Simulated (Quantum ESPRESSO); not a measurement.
# Ba3Mn2O8: which magnetic order is lowest

A self-consistent run ends on one state, which hangs on the start. Several orders of Ba3Mn2O8 are started in Quantum ESPRESSO and their energies compared.

Main program and level: Quantum ESPRESSO 7.5; PBE with U = 4 eV on Mn d (ortho-atomic projectors); plane waves with GBRV 1.5 PBE potentials, no spin-orbit coupling.

## 1. The structure

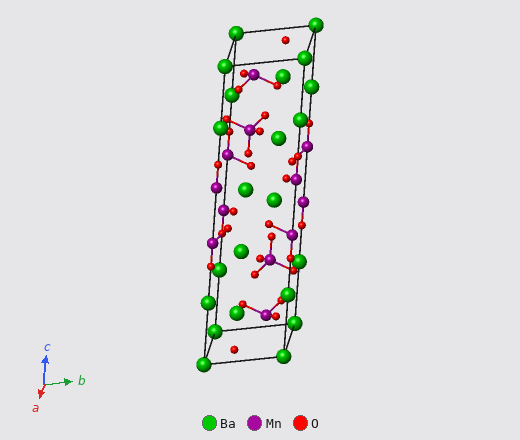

The starting structure, seen slightly off an axis (barium green, manganese purple, oxygen red). This picture shows the conventional cell, with its axes. Some periodic images of atoms are drawn too.

The cell comes from the Crystallography Open Database.

## 2. Start 1: ferro ++

The signs are those of the starting moments on the seeded atoms, the atoms that are given a moment.

Contents of pw.in:

```
&CONTROL
  calculation = 'scf'
  prefix = 'pwscf'
  outdir = './tmp'
  pseudo_dir = './pseudo'
  disk_io = 'nowf'
  tprnfor = .true.
  tstress = .true.
/
&SYSTEM
  ibrav = 0
  celldm(1) = 8
  nat = 13
  ntyp = 3
  ecutwfc = 40
  ecutrho = 280
  nbnd = 75
  occupations = 'smearing'
  smearing = 'fd'
  degauss = 0.00367493
  nspin = 2
  starting_magnetization(1) = 0
  starting_magnetization(2) = 0.3
  starting_magnetization(3) = 0
/
&ELECTRONS
  conv_thr = 2.6d-08
  electron_maxstep = 150
  mixing_beta = 0.3
/
ATOMIC_SPECIES
Ba    137.3270 ba_pbe_v1.uspp.F.UPF
Mn     54.9380 mn_pbe_v1.5.uspp.F.UPF
O      15.9990 o_pbe_v1.2.uspp.F.UPF
CELL_PARAMETERS alat
   0.6744819932645    0.3894123603667    1.6884569067852
  -0.6744819932645    0.3894123603667    1.6884569067852
   0.0000000000000   -0.7788247207570    1.6884569067852
ATOMIC_POSITIONS crystal
Ba      0.0000000000    0.0000000000    0.0000000000
Ba      0.2069200000    0.2069200000    0.2069200000
Ba      0.7930800000    0.7930800000    0.7930800000
Mn      0.4070800000    0.4070800000    0.4070800000
Mn      0.5929200000    0.5929200000    0.5929200000
O       0.7271300000    0.7271300000    0.2418800000
O       0.2418800000    0.7271300000    0.7271300000
O       0.7271300000    0.2418800000    0.7271300000
O       0.7581200000    0.2728700000    0.2728700000
O       0.2728700000    0.2728700000    0.7581200000
O       0.2728700000    0.7581200000    0.2728700000
O       0.3291400000    0.3291400000    0.3291400000
O       0.6708600000    0.6708600000    0.6708600000
K_POINTS automatic
6 6 6 0 0 0
HUBBARD {ortho-atomic}
U Mn-3d 4.0000
```

Command:

```
> OMP_NUM_THREADS=1 mpirun -n 4 pw.x -nk 4 -in pw.in > pw.out
```

Output:

```text
Program PWSCF v.7.5 starts

     Message from routine setup:
     using ibrav=0 with symmetry is DISCOURAGED, use correct ibrav instead

     K-points division:     npool     =       4
     Subspace diagonalization in iterative solution of the eigenvalue problem:

     G-vector sticks info
     --------------------
     sticks:   dense  smooth     PW     G-vecs:    dense   smooth      PW
     Sum        3329    1891    569               107819    46555    7565

     Using Slab Decomposition

     bravais-lattice index     =            0
     lattice parameter (alat)  =       8.0000  a.u.
     unit-cell volume          =    1362.3581 (a.u.)^3
     number of atoms/cell      =           13
     number of atomic types    =            3
     number of electrons       =       108.00
     number of Kohn-Sham states=           75
     kinetic-energy cutoff     =      40.0000  Ry
     charge density cutoff     =     280.0000  Ry
     scf convergence threshold =      2.6E-08
     mixing beta               =       0.3000
     number of iterations used =            8  plain     mixing
     Exchange-correlation= SLA  PW   PBE  PBE
                           (   1   4   3   4   0   0   0)
     Hubbard projectors: ortho-atomic
     Hubbard parameters of DFT+U (Dudarev formulation) in eV:
     U(Mn-3d) =  4.0000

     Internal variables: lda_plus_u =T, lda_plus_u_kind = 0

     Internal variables: orbital_resolved =F, hub_pot_fix =F, apply_U = F

     celldm(1)=   8.000000  celldm(2)=   0.000000  celldm(3)=   0.000000
     celldm(4)=   0.000000  celldm(5)=   0.000000  celldm(6)=   0.000000

     crystal axes: (cart. coord. in units of alat)
               a(1) = (   0.674482   0.389412   1.688457 )
               a(2) = (  -0.674482   0.389412   1.688457 )
               a(3) = (   0.000000  -0.778825   1.688457 )

     reciprocal axes: (cart. coord. in units 2 pi/alat)
               b(1) = (  0.741310  0.427995  0.197419 )
               b(2) = ( -0.741310  0.427995  0.197419 )
               b(3) = ( -0.000000 -0.855991  0.197419 )

     PseudoPot. # 1 for Ba read from file:
     ba_pbe_v1.uspp.F.UPF
     Pseudo is Ultrasoft + core correction, Zval = 10.0
     Generated by new atomic code, or converted to UPF format
     Using radial grid of  907 points,  7 beta functions with:
                l(1) =   0
                l(2) =   0
                l(3) =   1
                l(4) =   1
                l(5) =   2
                l(6) =   2
                l(7) =   3
     Q(r) pseudized with  6 coefficients,  rinner =    1.700   1.700   1.700
                                                       1.700   1.700   1.700
                                                       1.700

     PseudoPot. # 2 for Mn read from file:
     mn_pbe_v1.5.uspp.F.UPF
     Pseudo is Ultrasoft + core correction, Zval = 15.0
     Generated by new atomic code, or converted to UPF format
     Using radial grid of  859 points,  6 beta functions with:
                l(1) =   0
                l(2) =   0
                l(3) =   1
                l(4) =   1
                l(5) =   2
                l(6) =   2
     Q(r) pseudized with  8 coefficients,  rinner =    0.950   0.950   0.950
                                                       0.950   0.950

     PseudoPot. # 3 for O  read from file:
     o_pbe_v1.2.uspp.F.UPF
     Pseudo is Ultrasoft + core correction, Zval =  6.0
     Generated by new atomic code, or converted to UPF format
     Using radial grid of  737 points,  5 beta functions with:
                l(1) =   0
                l(2) =   0
                l(3) =   1
                l(4) =   1
                l(5) =   2
     Q(r) pseudized with  8 coefficients,  rinner =    0.900   0.900   0.900
                                                       0.900   0.900

     atomic species   valence    mass     pseudopotential
     Ba               10.00   137.32700     Ba( 1.00)
     Mn               15.00    54.93800     Mn( 1.00)
     O                 6.00    15.99900     O ( 1.00)

     Starting magnetic structure
     atomic species   magnetization
     Ba              0.000
     Mn              0.300
     O               0.000

     12 Sym. Ops., with inversion, found

   Cartesian axes

     site n.     atom                  positions (alat units)
         1        Ba     tau(   1) = (   0.0000000   0.0000000   0.0000000  )
         2        Ba     tau(   2) = (   0.0000000  -0.0000000   1.0481265  )
         3        Ba     tau(   3) = (  -0.0000000  -0.0000000   4.0172442  )
         4        Mn     tau(   4) = (  -0.0000000  -0.0000000   2.0620111  )
         5        Mn     tau(   5) = (   0.0000000  -0.0000000   3.0033596  )
         6        O      tau(   6) = (   0.0000000   0.3779247   2.8638593  )
         7        O      tau(   7) = (  -0.3272924  -0.1889623   2.8638593  )
         8        O      tau(   8) = (   0.3272924  -0.1889623   2.8638593  )
         9        O      tau(   9) = (   0.3272924   0.1889623   2.2015114  )
        10        O      tau(  10) = (  -0.0000000  -0.3779247   2.2015114  )
        11        O      tau(  11) = (  -0.3272924   0.1889623   2.2015114  )
        12        O      tau(  12) = (  -0.0000000  -0.0000000   1.6672161  )
        13        O      tau(  13) = (   0.0000000  -0.0000000   3.3981546  )

     number of k points=    32  Fermi-Dirac smearing, width (Ry)=  0.0037
                       cart. coord. in units 2pi/alat
        k(    1) = (   0.0000000   0.0000000   0.0000000), wk =   0.0046296
        k(    2) = (  -0.0000000  -0.1426651   0.0329032), wk =   0.0277778
        k(    3) = (  -0.0000000  -0.2853302   0.0658063), wk =   0.0277778
        k(    4) = (   0.0000000   0.4279953  -0.0987095), wk =   0.0138889
        k(    5) = (  -0.1235516  -0.0713326   0.0658063), wk =   0.0277778
        [... 27 further k-points ...]

     Dense  grid:   107819 G-vectors     FFT dimensions: (  80,  80,  80)

     Smooth grid:    46555 G-vectors     FFT dimensions: (  60,  60,  60)

     Check: negative core charge=   -0.000018
     Generating pointlists ...
     new r_m :   0.2554 (alat units)  2.0430 (a.u.) for type    1
     new r_m :   0.1629 (alat units)  1.3028 (a.u.) for type    2
     new r_m :   0.1629 (alat units)  1.3028 (a.u.) for type    3

     Initial potential from superposition of free atoms

     starting charge     106.9548, renormalised to     108.0000

     negative rho (up, down):  1.429E-01 1.430E-01

     STARTING HUBBARD OCCUPATIONS:

     =================== HUBBARD OCCUPATIONS ===================
     ------------------------ ATOM    4 ------------------------
     Tr[ns(  4)] (up, down, total) =   5.00000  0.00000  5.00000
     Atomic magnetic moment for atom   4 =   5.00000
     [... lines left out ...]
     ------------------------ ATOM    5 ------------------------
     Tr[ns(  5)] (up, down, total) =   5.00000  0.00000  5.00000
     Atomic magnetic moment for atom   5 =   5.00000
     [... lines left out ...]
     Number of occupied Hubbard levels =   10.0000

     Atomic wfc used for Hubbard projectors are orthogonalized

     Starting wfcs are   97 randomized atomic wfcs

     Self-consistent Calculation

     iteration #  1     ecut=    40.00 Ry     beta= 0.30
     Davidson diagonalization with overlap
     ethr =  1.00E-02,  avg # of iterations =  2.0

     =================== HUBBARD OCCUPATIONS ===================
     ------------------------ ATOM    4 ------------------------
     Tr[ns(  4)] (up, down, total) =   3.11725  0.54926  3.66651
     Atomic magnetic moment for atom   4 =   2.56800
     [... lines left out ...]
     ------------------------ ATOM    5 ------------------------
     Tr[ns(  5)] (up, down, total) =   3.11725  0.54926  3.66651
     Atomic magnetic moment for atom   5 =   2.56800
     [... lines left out ...]
     Number of occupied Hubbard levels =    7.3330

     negative rho (up, down):  1.395E-01 1.397E-01

     total energy              =    -890.34719376 Ry
     estimated scf accuracy    <       6.79253748 Ry

     total magnetization       =     4.00 Bohr mag/cell
     absolute magnetization    =     6.14 Bohr mag/cell

     iteration #  2     ecut=    40.00 Ry     beta= 0.30
     Davidson diagonalization with overlap
     ethr =  6.29E-03,  avg # of iterations =  2.5

     negative rho (up, down):  1.381E-01 1.383E-01

     total energy              =    -891.16599092 Ry
     estimated scf accuracy    <       6.09583254 Ry

     total magnetization       =     4.00 Bohr mag/cell
     absolute magnetization    =     5.68 Bohr mag/cell

     iteration #  3     ecut=    40.00 Ry     beta= 0.30
     Davidson diagonalization with overlap
     ethr =  5.64E-03,  avg # of iterations =  1.0

     negative rho (up, down):  1.355E-01 1.359E-01

     total energy              =    -892.01185562 Ry
     estimated scf accuracy    <       0.62351781 Ry

     total magnetization       =     4.00 Bohr mag/cell
     absolute magnetization    =     5.70 Bohr mag/cell

     [... further iterations left out ...]

     iteration # 13     ecut=    40.00 Ry     beta= 0.30
     Davidson diagonalization with overlap
     ethr =  2.33E-09,  avg # of iterations =  2.6

     negative rho (up, down):  1.309E-01 1.313E-01

     total energy              =    -892.15062441 Ry
     estimated scf accuracy    <       0.00000067 Ry

     total magnetization       =     4.00 Bohr mag/cell
     absolute magnetization    =     4.81 Bohr mag/cell

     iteration # 14     ecut=    40.00 Ry     beta= 0.30
     Davidson diagonalization with overlap
     ethr =  6.20E-10,  avg # of iterations =  2.0

     negative rho (up, down):  1.309E-01 1.313E-01

     total energy              =    -892.15062503 Ry
     estimated scf accuracy    <       0.00000008 Ry

     total magnetization       =     4.00 Bohr mag/cell
     absolute magnetization    =     4.81 Bohr mag/cell

     iteration # 15     ecut=    40.00 Ry     beta= 0.30
     Davidson diagonalization with overlap
     ethr =  7.84E-11,  avg # of iterations =  2.0

     negative rho (up, down):  1.309E-01 1.313E-01

     total energy              =    -892.15062526 Ry
     estimated scf accuracy    <       0.00000003 Ry

     total magnetization       =     4.00 Bohr mag/cell
     absolute magnetization    =     4.81 Bohr mag/cell

     iteration # 16     ecut=    40.00 Ry     beta= 0.30
     Davidson diagonalization with overlap
     ethr =  3.22E-11,  avg # of iterations =  2.0

     negative rho (up, down):  1.309E-01 1.313E-01

     Magnetic moment per site  (integrated on atomic sphere of radius R)
     atom   1 (R=0.255)  charge=  6.2483  magn=  0.0050
     atom   2 (R=0.255)  charge=  6.2565  magn=  0.0022
     atom   3 (R=0.255)  charge=  6.2565  magn=  0.0022
     atom   4 (R=0.163)  charge= 10.9695  magn=  1.6176
     atom   5 (R=0.163)  charge= 10.9695  magn=  1.6176
     atom   6 (R=0.163)  charge=  4.5926  magn=  0.0001
     atom   7 (R=0.163)  charge=  4.5926  magn=  0.0001
     atom   8 (R=0.163)  charge=  4.5926  magn=  0.0001
     atom   9 (R=0.163)  charge=  4.5926  magn=  0.0001
     atom  10 (R=0.163)  charge=  4.5926  magn=  0.0001
     atom  11 (R=0.163)  charge=  4.5926  magn=  0.0001
     atom  12 (R=0.163)  charge=  4.5851  magn= -0.0072
     atom  13 (R=0.163)  charge=  4.5851  magn= -0.0072

     End of self-consistent calculation

     =================== HUBBARD OCCUPATIONS ===================
     ------------------------ ATOM    4 ------------------------
     Tr[ns(  4)] (up, down, total) =   3.54870  1.63477  5.18347
     Atomic magnetic moment for atom   4 =   1.91393
     [... lines left out ...]
     ------------------------ ATOM    5 ------------------------
     Tr[ns(  5)] (up, down, total) =   3.54870  1.63477  5.18347
     Atomic magnetic moment for atom   5 =   1.91393
     [... lines left out ...]
     Number of occupied Hubbard levels =   10.3669

     [... lines left out ...]
     the Fermi energy is     9.1160 ev

!    total energy              =    -892.15062545 Ry
     estimated scf accuracy    <          4.7E-09 Ry
     smearing contrib. (-TS)   =      -0.00000000 Ry
     internal energy E=F+TS    =    -892.15062545 Ry

     The total energy is F=E-TS. E is the sum of the following terms:
     one-electron contribution =    -467.27644246 Ry
     hartree contribution      =     288.38971808 Ry
     xc contribution           =    -194.71752419 Ry
     ewald contribution        =    -519.08724714 Ry
     Hubbard energy            =       0.54087025 Ry

     total magnetization       =     4.00 Bohr mag/cell
     absolute magnetization    =     4.81 Bohr mag/cell

     convergence has been achieved in  16 iterations

     negative rho (up, down):  1.309E-01 1.313E-01

     Forces acting on atoms (cartesian axes, Ry/au):

     atom    1 type  1   force =     0.00000000   -0.00000000    0.00000000
     atom    2 type  1   force =     0.00000000    0.00000000    0.00009873
     atom    3 type  1   force =    -0.00000000    0.00000000   -0.00009873
     atom    4 type  2   force =     0.00000000    0.00000000    0.00938029
     atom    5 type  2   force =    -0.00000000   -0.00000000   -0.00938029
     atom    6 type  3   force =     0.00000000    0.01110083   -0.00414773
     atom    7 type  3   force =    -0.00961360   -0.00555042   -0.00414773
     atom    8 type  3   force =     0.00961360   -0.00555042   -0.00414773
     atom    9 type  3   force =     0.00961360    0.00555042    0.00414773
     atom   10 type  3   force =    -0.00000000   -0.01110083    0.00414773
     atom   11 type  3   force =    -0.00961360    0.00555042    0.00414773
     atom   12 type  3   force =    -0.00000000    0.00000000   -0.02359808
     atom   13 type  3   force =     0.00000000   -0.00000000    0.02359808

     Total force =     0.046177     Total SCF correction =     0.000105

     Computing stress (Cartesian axis) and pressure

     negative rho (up, down):  1.309E-01 1.313E-01
          total   stress  (Ry/bohr**3)                   (kbar)     P=       39.35
   0.00024862  -0.00000000   0.00000000           36.57       -0.00        0.00
  -0.00000000   0.00024862   0.00000000           -0.00       36.57        0.00
   0.00000000   0.00000000   0.00030522            0.00        0.00       44.90

=------------------------------------------------------------------------------=
   JOB DONE.
=------------------------------------------------------------------------------=
```

It took 9 min on 4 MPI ranks of Intel Xeon at 2.70GHz, shared host; peak memory 1.9 GiB; 36 min of CPU time.

Spin moment in the atom's sphere by atom:

| atom | spin moment in the atom's sphere (μB) |
| --- | --- |
| Ba1 | 0.01 |
| Ba2 | 0.00 |
| Ba3 | 0.00 |
| Mn4 | 1.62 |
| Mn5 | 1.62 |
| O6 | 0.00 |
| O7 | 0.00 |
| O8 | 0.00 |
| O9 | 0.00 |
| O10 | 0.00 |
| O11 | 0.00 |
| O12 | -0.01 |
| O13 | -0.01 |

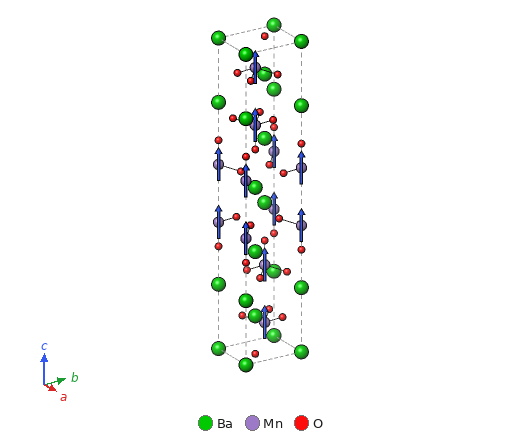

Spin moment in the atom's sphere as arrows, the longest 1.62 μB. Up and down stand for the sign. Arrows give size and sign along the axis of quantisation, drawn up and down the page. Some periodic images of atoms are drawn too.

This step gave:

| Quantity | Value |
| --- | --- |
| smearing term TS | 3.13e-8 eV |
| pressure | 3.935 GPa |
| magnetization | 4 μB |
| absolute magnetization | 4.809 μB |
| final state | ferromagnetic |

(Continued in part 2 of 2.)

[Logs and program files are shortened in this print: banners, set-up blocks, solver, clock and traceback lines can be left out without a mark of their own.]

[Logs are printed without paths, hosts, clocks, repeated set-up lines and the standing remarks that a program may print on its own settings, such as how far it seeks lower states.]

[Hosts, paths, dates, database ids (printed as entryN), source tags and the programs' standing remarks are cut or masked in the printed files.]

[Where a cell is said to come from a database of computed structures, the database is the Materials Project.]
